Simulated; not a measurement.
# Cu_Zr in ZrO2 (P2_1/c), charge 0, part 2 of 2

Aim: the structure, spin and electronic states of Cu_Zr in ZrO2 (P2_1/c) with charge 0. The model is a cell of 96 host atoms with 1 Zr taken out and 1 Cu put in.

Plane-wave PAW DFT, r2SCAN and PBEsol; relaxation and single points of a defect supercell.

So far: The starting structure; Relaxation, r2SCAN.

### 2. Relaxation, r2SCAN (continued)

Level of this step: plane-wave PAW DFT, r2SCAN; relaxation of all atoms of a defect supercell; PAW set soft_1.

Relaxation path:

```tsv
step	energy less that of the first step (eV)	largest force component (eV/Å)
1	0.0000	2.1087
2	-1.3840	1.4884
3	-2.2043	0.4826
4	-2.2861	0.5086
5	-2.3979	0.1583
6	-2.4137	0.2057
7	-2.4269	0.3998
8	-2.4680	0.2734
9	-1.8116	1.7197
10	-2.5060	0.0773
11	-2.5005	0.2213
12	-2.5150	0.0359
13	-2.5148	0.1204
14	-2.5175	0.0449
15	-2.5177	0.0144
16	-2.5177	0.0144
```

Relaxation steps 9, 11, 13 were tried and not accepted.

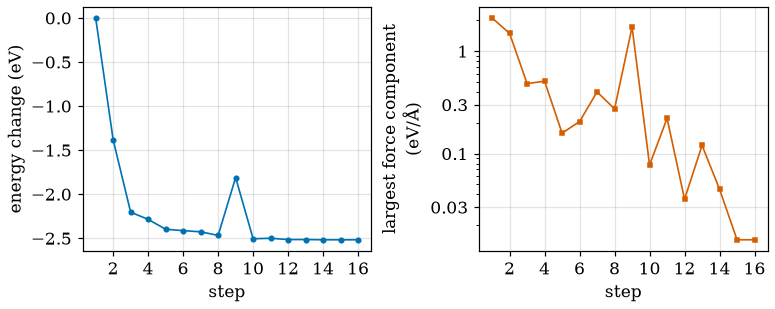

Energy and largest force along the relaxation.

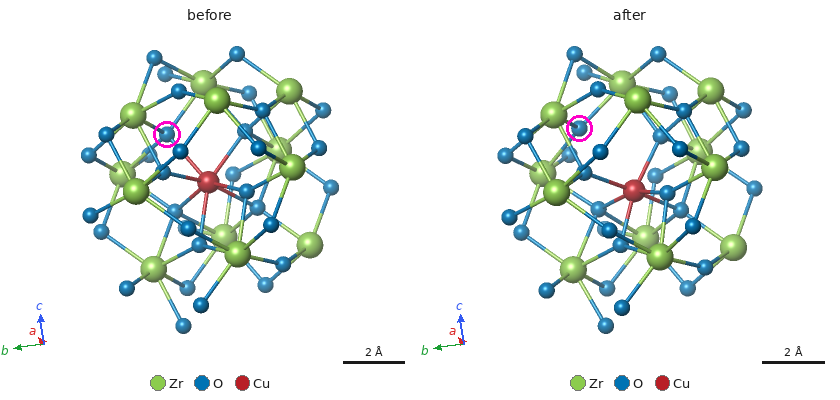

Before and after: the atoms that start within 5 Å of the centre. O93, which moves most, is ringed if it is among them.

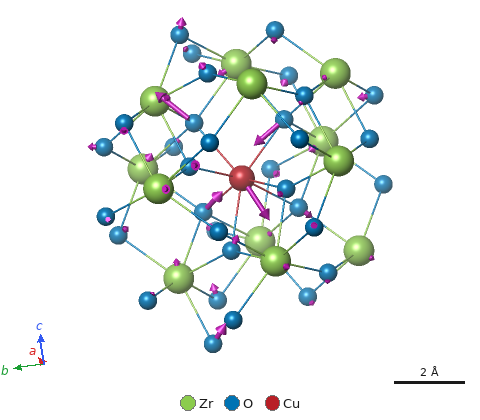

Displacements in the relaxation from the typed sites near the centre, exaggerated, the mean shift taken out; the longest in the cell stands for 0.33 Å.

The atoms that moved most (Å, from the sites as typed, ahead of the random displacement, the mean shift of all atoms taken out):

```tsv
atom	dx	dy	dz	length
O93	0.151	0.207	0.216	0.335
Cu88	-0.105	-0.119	-0.259	0.304
O68	-0.010	0.205	-0.128	0.242
O91	-0.132	-0.121	0.121	0.216
O78	-0.047	-0.081	0.106	0.142
O95	0.066	0.089	-0.024	0.114
O79	-0.035	-0.022	0.086	0.095
O90	0.076	-0.050	-0.006	0.092
```

The largest force component ends at 0.0144 eV/Å, within the tolerance of 0.02 eV/Å. The energy fell by 2.52 eV, counted from the randomly displaced start.

Neighbours of Cu88 at the end:

```tsv
atom	distance (Å)
O24	1.864
O77	1.875
O91	2.008
O68	2.074
O90	2.111
O58	2.164
O93	2.885
Zr1	3.131
```

### 3. Levels and charges at this geometry

The relaxed structure is kept and the sampling changed to a 2×2×2 shifted mesh. This run also reports how far each state near the gap is spread, and the spin density at the nuclei.

The sampling is now a 2×2×2 shifted mesh.

q0_M1.point/input.yaml

```yaml
crystal:
  checkpoint: "../q0_M1.relax.run"
  host: checkpoint
basis:
  ecutwfc: 500
  xc_grid: 2
hamiltonian:
  xc: r2scan
  pseudopotentials: { kind: paw, paw: { folder: soft_1 } }
kpoints:
  mp_grid: { grid: [2, 2, 2], shift: [0.5, 0.5, 0.5] }
magnetization:
  spin_polarized: true
  initial_magnetization: 1
  spin_locking: { lock_magnetization: hard }
scf:
  occupations: { method: fermi_dirac, width: 0.01 }
  max_iter: 60
output:
  forces: true
  eigenvalues: true
  charged_corrections:
    epsilon: [[5.41, 0.0, 0.17], [0.0, 5.46, 0.0], [0.17, 0.0, 5.06]]
    static_epsilon: [[24.57, 0.0, 1.56], [0.0, 22.75, 0.0], [1.56, 0.0, 17.9]]
    defect_position: [0.638072, 0.521056, 0.60488]
  eigenstates: { localisation: true }
  populations: true
  efg: {}
  band_densities: [{ bands: [v1, v1] }, { bands: [c1, c1] }]
  write_density: true
  write_potential: true
  volumetric_format: npy
  elf: true
checkpoint:
  read: "../q0_M1.relax.run"
  write: "../q0_M1.point.run"
  compress: false
  write_wavefunctions: false
  write_every: 100000
```

Run with:

```bash
> dft run input.yaml --threads 5 --pin off --max-ram 37683MiB --backend cuda --events-out ev --progress --plain --runs-dir out
```

Numbers of over 12 decimals in the logs are rounded to 6 here.

What it wrote:

```text
[...]
crystal.checkpoint: the structure is that of <dir>, a `relax` run, at its step 16: its result, under r2scan at a charge of 0 e; 96 atoms read, 1 with a starting moment; crystal.structure_sha256 for this input is
Zr: output.efg is read without spin–orbit coupling, which moves field gradients at and beside such atoms by some per cent and up to a factor of two; PAW files take it under magnetization.noncollinear and magnetization.spin_orbit
[...]
concurrent solve slots: 4 of 5 are kept, ahead of what memory takes: no pass of the eigensolver takes more rounds on 4
[...]
GPU FFT provider: cuFFT
GPU libraries: cuBLAS 13.8.2, cuFFT 12.4.0, cuSOLVER 12.3.4
Crystal: 96 atoms, lattice volume = 1132.759 Å³
Basis set: ecut = 500 eV, 28759 PW (Γ), exchange–correlation on 160×160×160 points (8 copies of the dense FFT grid, shifted against one another)
Bands: 484, of which v1, the nominal top of the filled ones, is band 388 counted from 1 (387 counted from 0)
Symmetry: 1 space group operations
[...]
k-points: 4 of 8 (time reversal used)
[...]
Stability of the state it starts from, as read at its close in the collinear treatment: not read, because the mixer in use, unlike msr1, does not test its closes by its own steps (another_mixer); its run was given moments
Starting moments: Σ|m| = 1 μB on 1 of 96 sites; this step starts from the density that it was given
[...]
GPU buffer pool allocated for 512000 grid points (all kernels)
[...]
SCF iter   8: F=-173248.246378 eV  HF=-173248.246377 eV  |F-HF|=5.47e-8  |Δ(HF+E_count)|=   1.91e-7  Δρ=8.53e-7 (↑7.26e-7 ↓8.53e-7)  dr2=1.00e-8  dr2_τ=3.06e-10  dr2_m=1.93e-9  M=1.000 μB ∫|m|=1.217 μB  ethr=7.06e-12  ⟨swp⟩=11.5  Hψ=30332  notcnv=0
SCF 1 converged in 8 iterations: F = -173248.246378 eV  dr2 = 1.00e-8
[...]
this state was not tested for a lower state beside it, because the mixer in use, unlike msr1, does not test its closes by its own steps (another_mixer; see scf.mixing.algorithm and scf.lower_state_search)
SCF converged after 8 iterations
Magnetization: 1.0000 μB (388.0000 up, 387.0000 down)
Absolute magnetization: 1.2207 μB (∫|ρ↑−ρ↓|, with the PAW one-centre terms)
[...]
Per-site moments (μB) at R_I (Å): [(-0.000798085, 0.847129), (7.403284623901556e-5, 0.843600), (7.03950701156081e-5, 0.843027), [... 93 left out ...]
Free energy (F): -173248.246378 eV
[...]
Internal energy: -173248.246378 eV  (E = F + TS)
E sigma→0 (E₀):  -173248.246378 eV
Fermi energy:    10.062699 (↑ 10.052980, ↓ 10.228311) eV
[...]
--- Forces (eV/Å), atoms counted from 1 ---
  atom   1  Zr    -0.00125988     0.00739493    -0.00221275
  atom   2  Zr    -0.00108592    -0.00183443     0.00432905
  [... 21 atoms left out ...]
  atom  24  O     -0.01528120    -0.01279547     0.00427699
  [... 33 atoms left out ...]
  atom  58  O      0.00436813     0.00102945    -0.00253855
  [... 9 atoms left out ...]
  atom  68  O     -0.00640872    -0.00420808     0.00702418
  [... 6 atoms left out ...]
  atom  75  Zr     0.00280128    -0.00590138     0.00111374
  [... 1 atom left out ...]
  atom  77  O     -0.01064170     0.00385770    -0.01053227
  [... 10 atoms left out ...]
  atom  88  Cu     0.00891128     0.00177194     0.00844319
  [... 1 atom left out ...]
  atom  90  O      0.01063458    -0.00290001    -0.00220000
  atom  91  O     -0.00210484    -0.01055372    -0.00630858
  [... 1 atom left out ...]
  atom  93  O     -0.01065904     0.00976273     0.00207761
  [... 3 atoms left out ...]
  max |Σ_I F_I| component: 1.83e-3 eV/Å
--- PAW observables at the nuclei: V_zz in 10²¹ V/m², potentials from the cell's mean, atoms counted from 1 ---
  atom   1  Zr V_zz =    +5.195234   η = 0.2288   by run symmetry: allowed
            electrostatic potential = -5924.383211 V   contact ρ = 508398.904084 e/Å³   contact ρ_s (e/Å³): all electrons -0.009754, valence -0.011395
  [... 44 lines on atoms farther from the defect left out ...]
  atom  24  O  V_zz =   +13.688460   η = 0.1859   by run symmetry: allowed
[...]
atom  58  O  V_zz =    +4.544771   η = 0.1794   by run symmetry: allowed
[...]
atom  68  O  V_zz =    +9.963343   η = 0.1150   by run symmetry: allowed
[...]
atom  75  Zr V_zz =    +6.552379   η = 0.4033   by run symmetry: allowed
[...]
atom  77  O  V_zz =   +13.962403   η = 0.2633   by run symmetry: allowed
[...]
atom  88  Cu V_zz =    -8.151232   η = 0.0745   by run symmetry: allowed
[...]
atom  90  O  V_zz =   +10.783164   η = 0.2066   by run symmetry: allowed
[...]
atom  91  O  V_zz =    +9.646556   η = 0.0845   by run symmetry: allowed
[...]
atom  93  O  V_zz =    -3.900012   η = 0.2118   by run symmetry: allowed
[...]
--- Band table (eV; the first three rows and the last of 8) ---
[...]
[... further k-points left out ...]
--- Löwdin populations: 96 sites ---
  site symbol       q [e]    m [muB]
     0     Zr     10.4581    -0.0021
     1     Zr     10.4489     0.0002
  [... 21 atoms left out ...]
    23      O      6.7024     0.0364
  [... 33 atoms left out ...]
    57      O      6.7496     0.1391
  [... 9 atoms left out ...]
    67      O      6.7605     0.0088
  [... 6 atoms left out ...]
    74     Zr     10.4423     0.0004
  [... 1 atom left out ...]
    76      O      6.6609     0.0467
  [... 10 atoms left out ...]
    87     Cu     17.5035     0.3903
  [... 1 atom left out ...]
    89      O      6.7174     0.3108
    90      O      6.7559     0.0214
  [... 1 atom left out ...]
    92      O      6.7018     0.0057
  [... 3 atoms left out ...]
  spilling = 0.004223 (of n_electrons = 775.000000)
--- Band densities, each state counted as filled ---
  window                                       electrons  max residual (eV)  cut levels
  bands: [v1, v1]                    1.000000 + 1.000000             5.1e-5           0
  bands: [c1, c1]                    1.000000 + 1.000000             6.2e-5           0
```

The job ended after 35 s (1 × NVIDIA H100 80GB HBM3 with 5 threads of AMD EPYC 7R13 (Zen 3), shared host; peak memory 4.1 GiB).

Reading the cycles: dr2 is the Hartree energy of the density residual (eV), the measure of convergence; HF is the Harris–Foulkes estimate of the energy, which meets the free energy F at convergence.

Under r2SCAN at a 2×2×2 shifted mesh the largest force component on this structure is 0.02 eV/Å.

States next to the filling edge at the first k-point, on the run's own zero (eigenstates.tsv). The participation number counts the atoms that a state is spread over, of 96; bands count from 0.

```tsv
spin	band	energy (eV)	occupation	participation	largest share on	share
down	381	9.507	1.00	51.3	O95	0.03
down	382	9.559	1.00	39.8	O90	0.08
down	383	9.586	1.00	27.6	O90	0.13
down	384	9.697	1.00	14.9	O93	0.22
down	385	9.792	1.00	23.8	O90	0.14
down	386	9.840	1.00	21.1	O90	0.14
down	387	10.615	0.00	4.9	Cu88	0.37
down	388	10.700	0.00	4.9	Cu88	0.38
down	389	14.174	0.00	58.5	Zr74	0.03
down	390	14.274	0.00	59.6	Zr14	0.04
down	391	14.361	0.00	60.9	Zr28	0.03
up	382	9.518	1.00	40.5	O90	0.10
up	383	9.560	1.00	41.9	O18	0.06
up	384	9.615	1.00	15.6	Cu88	0.14
up	385	9.675	1.00	15.9	O93	0.21
up	386	9.752	1.00	23.7	O90	0.12
up	387	9.820	1.00	22.7	O95	0.10
up	388	10.281	0.00	6.2	Cu88	0.30
up	389	14.171	0.00	58.7	Zr74	0.03
up	390	14.273	0.00	59.4	Zr15	0.04
up	391	14.360	0.00	60.9	Zr28	0.03
up	392	14.466	0.00	45.3	Zr1	0.05
```

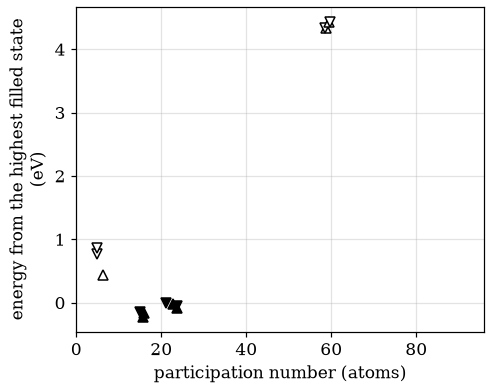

States next to the filling edge at the first k-point: energy against spread. Filled marks are occupied, open marks empty; triangles up and down are the spins.

Under r2SCAN at the first k-point of a 2×2×2 shifted mesh, the highest filled state is spin down, spread over 21 of 96 atoms, and the lowest empty one, 0.44 eV above it, is spin up, spread over 6 of 96 atoms.

Valence electrons by atom (Löwdin), nearest atoms first, with the excess over far atoms of the same element, which can also hold differences between inequivalent host sites (the log counts sites from 0):

```tsv
atom	distance from the centre (Å)	electrons	excess
Cu88	0.30	17.503	-
O68	1.93	6.760	0.032
O91	1.96	6.756	0.027
O90	1.97	6.717	-0.011
O24	2.04	6.702	-0.026
O77	2.09	6.661	-0.068
O58	2.32	6.750	0.021
O93	2.59	6.702	-0.027
```

The largest moments in the atoms' spheres: Cu88 0.46, O90 0.27, O58 0.12, O77 0.03, O24 0.03, O47 0.02 μB.

Isotropic hyperfine couplings from the contact spin densities (Fermi contact term with core polarisation, no dipolar part), the largest:

```tsv
atom	isotope	distance from the centre (Å)	contact spin density (e/Å³)	A (MHz)
Cu88	63Cu	0.30	-0.812	-142.7
O90	17O	1.97	0.808	-72.5
O58	17O	2.32	0.495	-44.5
O24	17O	2.04	0.164	-14.7
O77	17O	2.09	0.136	-12.2
O91	17O	1.96	0.118	-10.6
O68	17O	1.93	0.0913	-8.2
Zr38	91Zr	3.87	0.0895	-5.5
Zr37	91Zr	6.56	0.0844	-5.2
O47	17O	4.52	0.0430	-3.9
```

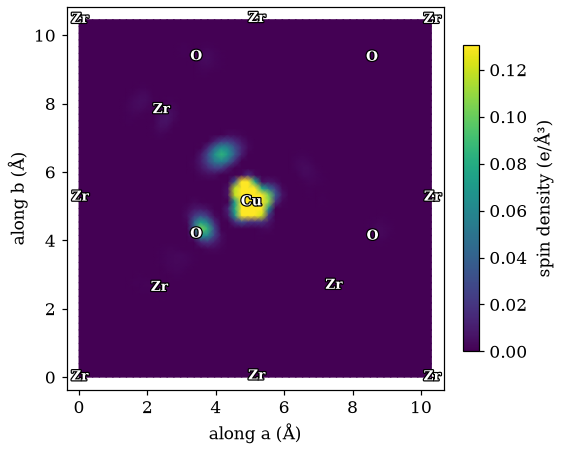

Spin density in the ab plane at fractional z = 0.605, through the centre, with atoms of Zr and O and Cu within 0.45 Å of it.

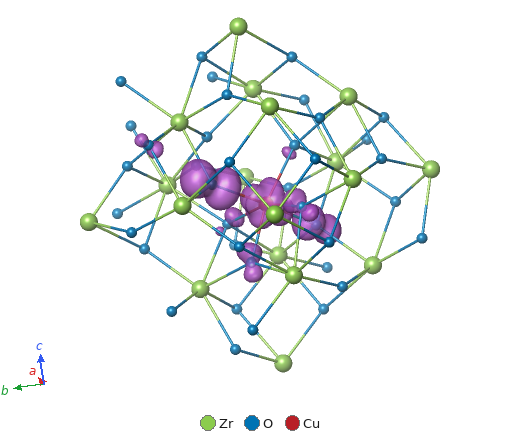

Surface of spin density = 0.033 e/Å³, which holds about 70 % of the integral of its size. Atoms within 5.5 Å of the centre are drawn.

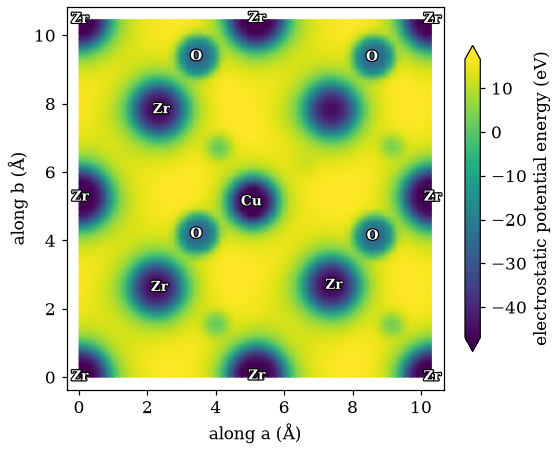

Electrostatic potential energy in the ab plane at fractional z = 0.605, through the centre, with atoms of Zr and O and Cu within 0.45 Å of it. With pseudopotentials it is smooth inside the atoms' cores, unlike the true potential.

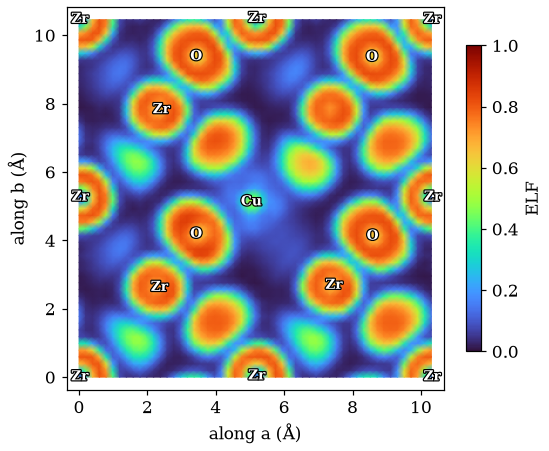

ELF in the ab plane at fractional z = 0.605, through the centre, with atoms of Zr and O and Cu within 0.45 Å of it. It is the smooth field of the valence electrons, not physical close to the nuclei.

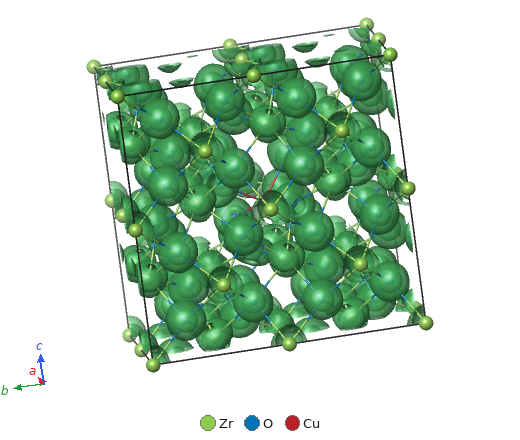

Surface of ELF = 0.78. Bonds to atoms that aren't drawn are left out.

### 4. Single point on the relaxed structure, PBEsol

PBEsol on the same structure is run to see how far the result rests on the functional, though not on the errors that semilocal functionals share; the sampling changes too, to one point at (¼, ¼, ¼), so differences hold both changes. This run also reports how far each state near the gap is spread, and the spin density at the nuclei.

The sampling is now one point at (¼, ¼, ¼).

q0_M1.pbesol/input.yaml

```yaml
crystal:
  checkpoint: "../q0_M1.relax.run"
  host: checkpoint
basis:
  ecutwfc: 420
  xc_grid: 2
hamiltonian:
  xc: pbesol
  pseudopotentials: { kind: paw, paw: { folder: soft_1 }, xc_functional: pbe }
kpoints:
  mp_grid: { grid: [1, 1, 1], shift: [0.25, 0.25, 0.25] }
magnetization:
  spin_polarized: true
  initial_magnetization: 1
  spin_locking: { lock_magnetization: hard }
scf:
  occupations: { method: fermi_dirac, width: 0.01 }
  max_iter: 60
output:
  forces: true
  eigenvalues: true
  charged_corrections:
    epsilon: [[5.41, 0.0, 0.17], [0.0, 5.46, 0.0], [0.17, 0.0, 5.06]]
    static_epsilon: [[24.57, 0.0, 1.56], [0.0, 22.75, 0.0], [1.56, 0.0, 17.9]]
    defect_position: [0.638072, 0.521056, 0.60488]
  eigenstates: { localisation: true }
  populations: true
  efg: {}
checkpoint:
  write: "../q0_M1.pbesol.run"
  compress: false
  write_wavefunctions: false
  write_every: 100000
```

What it wrote:

```text
[...]
GPU FFT provider: cuFFT
GPU libraries: cuBLAS 13.8.2, cuFFT 12.4.0, cuSOLVER 12.3.4
Crystal: 96 atoms, lattice volume = 1132.759 Å³
Basis set: ecut = 420 eV, 22157 PW (Γ), exchange–correlation on 144×144×144 points (8 copies of the dense FFT grid, shifted against one another)
Bands: 484, of which v1, the nominal top of the filled ones, is band 388 counted from 1 (387 counted from 0)
Symmetry: 1 space group operations
[...]
k-points: 1
[...]
Starting moments: Σ|m| = 1 μB on 2 of 96 sites
[...]
GPU buffer pool allocated for 373248 grid points (all kernels)
GPU transforms: local potential and band sums: pruned to the plane-wave sphere, on 72×72×72
[...]
atom  91  O  V_zz =    +9.209328   η = 0.0738   by run symmetry: allowed
[...]
atom  93  O  V_zz =    -3.610216   η = 0.2325   by run symmetry: allowed
[...]
--- Band table (eV) ---
[...]
--- Löwdin populations: 96 sites ---
  site symbol       q [e]    m [muB]
     0     Zr     10.5854    -0.0018
     1     Zr     10.5754     0.0002
  [... 21 atoms left out ...]
    23      O      6.6475     0.0430
  [... 33 atoms left out ...]
    57      O      6.6837     0.1453
  [... 9 atoms left out ...]
    67      O      6.7003     0.0246
  [... 6 atoms left out ...]
    74     Zr     10.5699    -0.0001
  [... 1 atom left out ...]
    76      O      6.6093     0.0508
  [... 10 atoms left out ...]
    87     Cu     17.5942     0.3124
  [... 1 atom left out ...]
    89      O      6.6649     0.2865
    90      O      6.6951     0.0321
  [... 1 atom left out ...]
    92      O      6.6388     0.0082
  [... 3 atoms left out ...]
  spilling = 0.004237 (of n_electrons = 775.000000)
[key lines of the parts left out:]
SCF converged after 20 iterations
Magnetization: 1.0000 μB (388.0000 up, 387.0000 down)
Free energy (F): -170633.912571 eV
Fermi energy:    10.244014 (↑ 10.228361, ↓ 10.283900) eV
```

Run time: 16 s. Hardware: 1 × NVIDIA H100 80GB HBM3 with 5 threads; peak memory 1.7 GiB.

Under PBEsol at one point at (¼, ¼, ¼) the largest force component on this structure is 0.20 eV/Å, so it isn't at rest in these settings.

Under PBEsol at one point at (¼, ¼, ¼), the highest filled state is spin down, spread over 14 of 96 atoms, and the lowest empty one, 0.39 eV above it, is spin up, spread over 6 of 96 atoms.

The largest moments in the atoms' spheres: Cu88 0.37, O90 0.24, O58 0.13, O77 0.04, O24 0.03, O91 0.02 μB.

Contact couplings A = (2/3) μ0 ge μB gN μN ρs / (2S h), for each element's most abundant magnetic isotope:

```tsv
atom	isotope	distance from the centre (Å)	contact spin density (e/Å³)	A (MHz)
Cu88	63Cu	0.30	-0.752	-132.2
O90	17O	1.97	0.573	-51.5
O58	17O	2.32	0.400	-35.9
O24	17O	2.04	0.107	-9.6
O91	17O	1.96	0.0841	-7.6
```

From the caveats of place-levels on the r2SCAN run of this state at a 2×2×2 shifted mesh, each cut to its opening words:

- charge 0 (1 μB): the far atoms show a dipole or second moment of the defect's charge, for which the correction takes or leaves out 0.06 eV: further moments aren't read, and the [...]
- charge 0 (1 μB): its displacements don't fall off away from the defect: farther atoms stand 0.026 Å off the host's places
- charge 0 (1 μB): flagged: stability check not made

### 5. Results

| Item | Value |
| --- | --- |
| charge | 0 |
| total moment | 1.00 μB, locked in the input |
| energy gained in the first finished relaxation of this state as set up | 2.52 eV, from the randomly displaced start |
| largest displacement from the ideal sites (r2SCAN) | 0.33 Å |
| neighbours of Cu88 (r2SCAN) | O 1.86, O 1.88, O 2.01, O 2.07, O 2.11, O 2.16 Å |
| move of Cu88 off its site | 0.30 Å |
| highest filled state at the first k-point (r2SCAN, 2×2×2 shifted mesh) | spin down, spread over 21 of 96 atoms |
| lowest empty state at the first k-point (r2SCAN, 2×2×2 shifted mesh) | 0.44 eV above it, spin up, spread over 6 of 96 atoms |
| largest moment in an atom's sphere (r2SCAN, 2×2×2 shifted mesh) | 0.46 μB on Cu88 |
| largest contact hyperfine coupling (r2SCAN, 2×2×2 shifted mesh) | -143 MHz (63Cu, Cu88) |
| highest filled state at the first k-point (PBEsol, one point at (¼, ¼, ¼)) | spin down, spread over 14 of 96 atoms |
| lowest empty state at the first k-point (PBEsol, one point at (¼, ¼, ¼)) | 0.39 eV above it, spin up, spread over 6 of 96 atoms |
| largest moment in an atom's sphere (PBEsol, one point at (¼, ¼, ¼)) | 0.37 μB on Cu88 |

**Reading.** At charge 0 the cell relaxes by 2.52 eV from its start (a figure that depends in part on that start) in its first finished relaxation; after the last one (r2SCAN) atoms stand up to 0.33 Å from the ideal sites; at the first k-point (r2SCAN, 2×2×2 shifted mesh) the highest filled state is spread over 21 of 96 atoms and the lowest empty one lies 0.44 eV above it. place-levels (r2SCAN) holds charge 0 at 1 μB (lowest) and 3 μB (0.06 eV over the lowest), and puts (+1/0) at 0.00 eV and (0/−1) at 0.17 eV above the valence top, with a gap of 4.16 eV. The energy fell by 2.518 eV from the randomly displaced start; against the sites as typed, O93 ends farthest off, by 0.33 Å, once the mean shift is taken out. Limits (r2SCAN results): r2SCAN makes the gap too small and tends to spread out bound carriers.

[Logs are printed without paths, hosts, clocks, repeated set-up lines and the standing remarks that a program may print on its own settings, such as how far it seeks lower states.]

[Hosts, paths, dates, database ids (printed as entryN), source tags and the programs' standing remarks are cut or masked in the printed files.]

[A defect's name tells the site on which it was built; relaxed atoms can leave that site.]

[For some hosts the program warned that the k-mesh of the response run may be too coarse for force constants and the static dielectric constant; such warnings are not shown here.]
